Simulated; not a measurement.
# Cr_Si in SiO2 (P3_121), charge −1, part 2 of 2

One charge state (−1) of a substitutional impurity in SiO2 (P3_121), run in a cell of 72 host atoms with 1 Si taken out and 1 Cr put in.

Plane-wave PAW DFT, r2SCAN; relaxation and single points of a defect supercell at fixed charge in a uniform background.

So far: Starting point; Geometry, r2SCAN.

### 3. Single point

Level of this step: plane-wave PAW DFT, r2SCAN; single point of a charged defect supercell on the structure relaxed with r2SCAN; PAW set soft_1.

The relaxed structure is kept and the sampling changed to a 2×2×2 shifted mesh. This run also reports how far each state near the gap is spread, and the spin density at the nuclei.

The sampling is now a 2×2×2 shifted mesh.

Contents of qm1_M3.point/input.yaml:

```yaml
crystal:
  checkpoint: "../qm1_M3.relax.run"
  host: checkpoint
total_charge: -1
basis:
  ecutwfc: 500
  xc_grid: 2
hamiltonian:
  xc: r2scan
  pseudopotentials: { kind: paw, paw: { folder: soft_1 } }
kpoints:
  mp_grid: { grid: [2, 2, 2], shift: [0.5, 0.5, 0.5] }
magnetization:
  spin_polarized: true
  initial_magnetization: 3
  spin_locking: { lock_magnetization: hard }
scf:
  occupations: { method: fermi_dirac, width: 0.01 }
  max_iter: 80
output:
  forces: true
  eigenvalues: true
  charged_corrections:
    epsilon: [2.49, 2.49, 2.52]
    static_epsilon: [4.64, 4.64, 4.86]
    defect_position: [0.265514, 0.265514, 0.5]
  eigenstates: { localisation: true }
  populations: true
  efg: {}
checkpoint:
  read: "../qm1_M3.relax.run"
  write: "../qm1_M3.point.run"
  compress: false
  write_wavefunctions: false
  write_every: 100000
```

Run with:

```bash
$ dft run input.yaml --threads 4 --pin off --max-ram 15073MiB --backend cpu --events-out ev --progress --plain --runs-dir out
```

Numbers of over 12 decimals in the logs are rounded to 6 here.

Output:

```text
[...]
crystal.checkpoint: the structure is that of <dir>, a `relax` run, at its step 15: its result, under r2scan at a charge of -1 e; 72 atoms read, 1 with a starting moment; crystal.structure_sha256 for this input is
[...]
Crystal: 72 atoms, lattice volume = 908.797 Å³
Basis set: ecut = 500 eV, 23025 PW (Γ), exchange–correlation on 144×144×160 points (8 copies of the dense FFT grid, shifted against one another)
Bands: 271, of which v1, the nominal top of the filled ones, is band 198 counted from 1 (197 counted from 0)
Symmetry: 1 space group operations
[...]
k-points: 4 of 8 (time reversal used)
[...]
Stability of the state it starts from, as read at its close in the collinear treatment: not read, because the mixer in use, unlike msr1, does not test its closes by its own steps (another_mixer); its run was given moments
Starting moments: Σ|m| = 3 μB on 1 of 72 sites; this step starts from the density that it was given
[...]
SCF iter   5: F=-45456.322979 eV  HF=-45456.322979 eV  |F-HF|=1.25e-8  |Δ(HF+E_count)|=   3.73e-8  Δρ=1.14e-6 (↑1.14e-6 ↓1.08e-6)  dr2=3.70e-8  dr2_τ=3.11e-10  dr2_m=8.05e-11  M=3.000 μB ∫|m|=3.132 μB  ethr=2.53e-11  ⟨swp⟩=8.4  Hψ=7473  notcnv=0
SCF 1 converged in 5 iterations: F = -45456.322979 eV  dr2 = 3.70e-8
[...]
this state was not tested for a lower state beside it, because the mixer in use, unlike msr1, does not test its closes by its own steps (another_mixer; see scf.mixing.algorithm and scf.lower_state_search)
SCF converged after 5 iterations
Magnetization: 3.0000 μB (199.0000 up, 196.0000 down)
Absolute magnetization: 3.1389 μB (∫|ρ↑−ρ↓|, with the PAW one-centre terms)
[...]
Per-site moments (μB) at R_I (Å): [(1.0881151828171364e-5, 0.666285), (0.00220996, 0.655147), (4.908347178695825e-5, 0.664085), [... 69 left out ...]
Free energy (F): -45456.322979 eV
[...]
Internal energy: -45456.322979 eV  (E = F + TS)
E sigma→0 (E₀):  -45456.322979 eV
Fermi energy:    6.571998 (↑ 6.571998, ↓ 5.637264) eV
[...]
--- Forces (eV/Å), atoms counted from 1 ---
  atom   1  Si     0.00218287    -0.00013183    -0.00573636
  atom   2  Si    -0.00865627    -0.00340152    -0.00015976
  [... 1 atom left out ...]
  atom   4  O     -0.00460949    -0.00654593    -0.00069080
  [... 4 atoms left out ...]
  atom   9  O      0.00081994    -0.00140642     0.00171332
  atom  10  Cr     0.00307944     0.00355957     0.00710736
  [... 1 atom left out ...]
  atom  12  Si    -0.00335494    -0.00458986     0.00386294
  [... 1 atom left out ...]
  atom  14  O     -0.00208786     0.00070599    -0.00241366
  [... 1 atom left out ...]
  atom  16  O     -0.00778950    -0.00130614    -0.00115090
  [... 13 atoms left out ...]
  atom  30  Si    -0.00108297    -0.00028345     0.00284783
  [... 1 atom left out ...]
  atom  32  O     -0.00050993     0.00186719    -0.00170064
  [... 5 atoms left out ...]
  atom  38  Si     0.00648287     0.00058291    -0.00385720
  [... 34 atoms left out ...]
  max |Σ_I F_I| component: 1.58e-3 eV/Å
--- PAW observables at the nuclei: V_zz in 10²¹ V/m², potentials from the cell's mean, atoms counted from 1 ---
  [... 2 lines on atoms farther from the defect left out ...]
  atom   2  Si V_zz =    -2.833182   η = 0.2192   by run symmetry: allowed
            electrostatic potential = -1354.709266 V   contact ρ = 12845.825122 e/Å³   contact ρ_s (e/Å³): all electrons +0.182000, valence +0.181093
  [... 2 lines on atoms farther from the defect left out ...]
  atom   4  O  V_zz =    +6.554845   η = 0.3486   by run symmetry: allowed
[...]
atom   9  O  V_zz =    +4.664172   η = 0.5321   by run symmetry: allowed
[...]
atom  10  Cr V_zz =    -9.510070   η = 0.5655   by run symmetry: allowed
[...]
atom  12  Si V_zz =    -2.828780   η = 0.2208   by run symmetry: allowed
[...]
atom  14  O  V_zz =    +4.667769   η = 0.5301   by run symmetry: allowed
[...]
atom  16  O  V_zz =    +6.563632   η = 0.3462   by run symmetry: allowed
[...]
atom  30  Si V_zz =    -2.641112   η = 0.5894   by run symmetry: allowed
[...]
atom  32  O  V_zz =    +9.030412   η = 0.1310   by run symmetry: allowed
[...]
atom  38  Si V_zz =    -2.645569   η = 0.5901   by run symmetry: allowed
[...]
F Makov-Payne    = n/a  (the rows are of the electrons' constant alone; dft place-levels tells what screens the charge)
[...]
--- Band table (eV; the first three rows and the last of 8) ---
[...]
[... further k-points left out ...]
--- Löwdin populations: 72 sites ---
  site symbol       q [e]    m [muB]
     0     Si      2.2042     0.0002
     1     Si      2.2483     0.0088
  [... 1 atom left out ...]
     3      O      6.7958     0.0360
  [... 4 atoms left out ...]
     8      O      6.8458     0.0642
     9     Cr     12.5582     2.6708
  [... 1 atom left out ...]
    11     Si      2.2483     0.0088
  [... 1 atom left out ...]
    13      O      6.8459     0.0642
  [... 1 atom left out ...]
    15      O      6.7959     0.0359
  [... 13 atoms left out ...]
    29     Si      2.2455     0.0085
  [... 1 atom left out ...]
    31      O      6.7938     0.0006
  [... 5 atoms left out ...]
    37     Si      2.2455     0.0085
  [... 34 atoms left out ...]
  spilling = 0.013262 (of n_electrons = 395.000000)
```

Wall time 3.2 min (4 threads of Arm Neoverse V2, shared host); peak memory 6.3 GiB; 12 min of CPU time.

Under r2SCAN at a 2×2×2 shifted mesh the largest force component on this structure is 0.01 eV/Å.

States next to the filling edge at the first k-point, on the run's own zero (eigenstates.tsv). The participation number counts the atoms that a state is spread over, of 72; bands count from 0.

```
spin  band  energy (eV)  occupation  participation  largest share on  share
down   190        2.047        1.00           21.2                O4   0.11
down   191        2.185        1.00           12.7                O9   0.16
down   192        2.199        1.00           13.2               O14   0.15
down   193        2.451        1.00            7.1               O14   0.26
down   194        2.509        1.00            5.6                O9   0.30
down   195        2.665        1.00            5.6               O16   0.28
down   196        8.604        0.00            1.7              Cr10   0.76
down   197        8.889        0.00            1.7              Cr10   0.77
down   198        9.061        0.00            1.5              Cr10   0.82
down   199        9.163        0.00            1.8              Cr10   0.73
down   200        9.536        0.00           58.6              Cr10   0.06
  up   193        2.312        1.00           10.2               O14   0.17
  up   194        2.459        1.00            5.6                O9   0.29
  up   195        2.549        1.00            5.4               O16   0.29
  up   196        4.816        1.00            1.9              Cr10   0.71
  up   197        5.012        1.00            2.1              Cr10   0.68
  up   198        5.751        1.00            1.9              Cr10   0.71
  up   199        7.391        0.00            1.8              Cr10   0.74
  up   200        7.806        0.00            2.0              Cr10   0.70
  up   201        9.511        0.00           65.0               O61   0.02
  up   202       10.238        0.00           52.6               O13   0.04
  up   203       10.259        0.00           55.9               O25   0.03
```

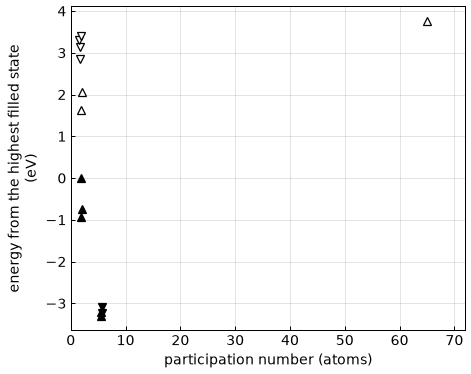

States next to the filling edge at the first k-point: energy against spread. Filled marks are occupied, open marks empty; triangles up and down are the spins.

Under r2SCAN at the first k-point of a 2×2×2 shifted mesh, the highest filled state is spin up, spread over 2 of 72 atoms, and the lowest empty one, 1.64 eV above it, is spin up, spread over 2 of 72 atoms.

Valence electrons by atom (Löwdin), nearest atoms first, with the excess over far atoms of the same element, which can also hold differences between inequivalent host sites (the log counts sites from 0):

```
atom  distance from the centre (Å)  electrons  excess
Cr10                          0.24     12.558       -
 O16                          1.71      6.796   0.000
  O4                          1.72      6.796   0.000
  O9                          1.97      6.846   0.050
 O14                          1.97      6.846   0.050
Si12                          2.98      2.248   0.042
 Si2                          2.99      2.248   0.042
Si38                          3.26      2.246   0.039
```

The largest moments in the atoms' spheres: Cr10 2.26, O9 0.03, O14 0.03, O4 0.02, O16 0.02, Si30 0.00 μB.

Contact couplings A = (2/3) μ0 ge μB gN μN ρs / (2S h), for each element's most abundant magnetic isotope:

```
atom  isotope  distance from the centre (Å)  contact spin density (e/Å³)  A (MHz)
Cr10     53Cr                          0.24                        -2.00     25.0
 O14      17O                          1.97                        0.479    -14.3
  O9      17O                          1.97                        0.478    -14.3
Si30     29Si                          3.26                        0.286    -12.6
Si38     29Si                          3.26                        0.286    -12.6
 Si2     29Si                          2.99                        0.182     -8.0
Si12     29Si                          2.98                        0.182     -8.0
 O16      17O                          1.71                       0.0311     -0.9
  O4      17O                          1.72                       0.0310     -0.9
 O34      17O                          4.48                       0.0304     -0.9
```

### 4. Results

- charge: −1
- total moment: 3.00 μB, locked in the input
- energy gained in the first finished relaxation of this state as set up: 7.51 eV, from the randomly displaced start
- largest displacement from the ideal sites: 0.46 Å
- neighbours of Cr10: O 1.85, O 1.85, O 1.85, O 1.85, Si 3.11, Si 3.11 Å
- move of Cr10 off its site: 0.24 Å
- highest filled state at the first k-point: spin up, spread over 2 of 72 atoms
- lowest empty state at the first k-point: 1.64 eV above it, spin up, spread over 2 of 72 atoms
- largest moment in an atom's sphere: 2.26 μB on Cr10
- largest contact hyperfine coupling: 25 MHz (53Cr, Cr10)

**Reading.** At charge −1 the cell relaxes by 7.51 eV from its start (a figure that depends in part on that start) in its first finished relaxation; after the last one (r2SCAN) atoms stand up to 0.46 Å from the ideal sites; at the first k-point the highest filled state is spread over 2 of 72 atoms and the lowest empty one lies 1.64 eV above it. The energy fell by 7.515 eV from the randomly displaced start; against the sites as typed, O9 ends farthest off, by 0.46 Å, once the mean shift is taken out. What this leaves open: r2SCAN makes the gap too small and tends to spread out bound carriers.

[Logs are printed without paths, hosts, clocks, repeated set-up lines and the standing remarks that a program may print on its own settings, such as how far it seeks lower states.]

[Hosts, paths, dates, database ids (printed as entryN), source tags and the programs' standing remarks are cut or masked in the printed files.]

[A defect's name tells the site on which it was built; relaxed atoms can leave that site.]

[For some hosts the program warned that the k-mesh of the response run may be too coarse for force constants and the static dielectric constant; such warnings are not shown here.]
